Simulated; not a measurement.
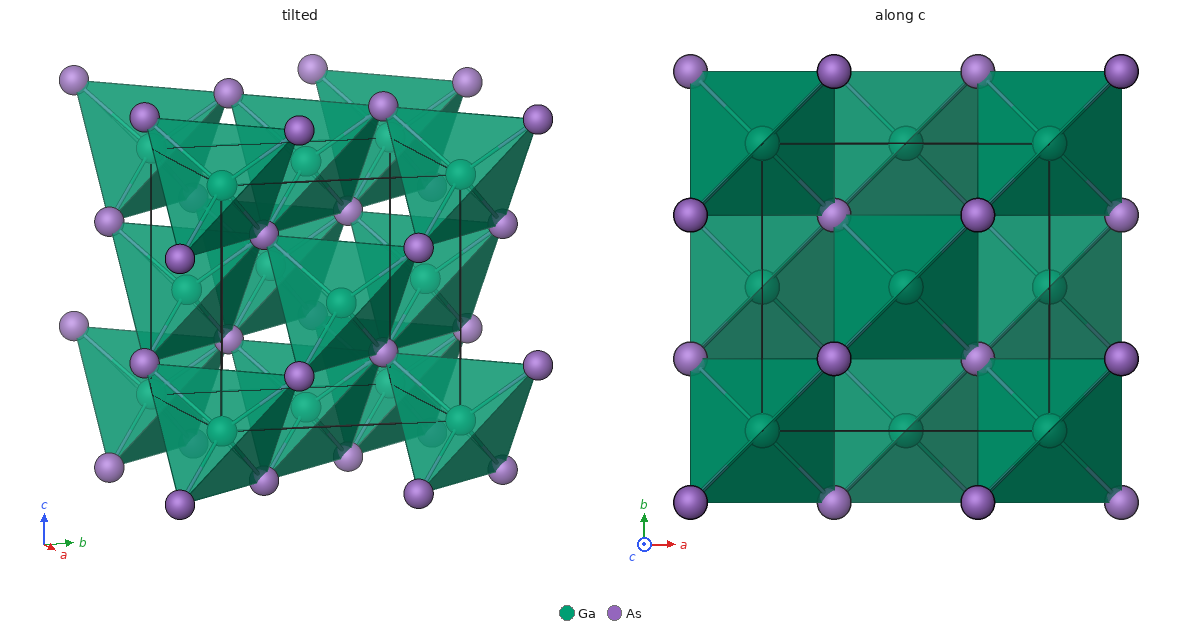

A polyhedral rendering, viewed slightly off an axis and along the c axis. The wireframe shows the conventional unit cell. Some atoms of the next cells are drawn as well.

GaAs, space group F-43m (No. 216), a = 5.60 Å, b = 5.60 Å, c = 5.60 Å, α = 90.00°, β = 90.00°, γ = 90.00°.

All computed values are from DFT LDA, scalar-relativistic, plane waves, PAW. Settings: plane-wave cutoff 420 eV, k-points about 0.24 Å⁻¹ apart, no spin polarisation.

**Does it come out as a metal, or with a gap?**

A semiconductor at this level, with a gap of 0.49 eV on the k-mesh (the true edges may lie between mesh points, so the gap can be somewhat smaller).

**What is the optical dielectric constant?**

ε∞ averages 14.0.

The structure comes from a structure listed in the Materials Project. Earlier steps of the study may have refined or changed the cell and positions. The program was used for an electronic-structure calculation on it.

Timing: the LDA phonon run behind this took 29 s on 4 threads of Intel Xeon at 2.7 GHz, with a peak memory of 0.72 GiB. Command: `dft run input.yaml --threads 4 --pin off --max-ram 8192MiB --backend cpu --events-out ev --progress --plain --runs-dir out`. The host was shared, so the time is rough. The program was a development build.
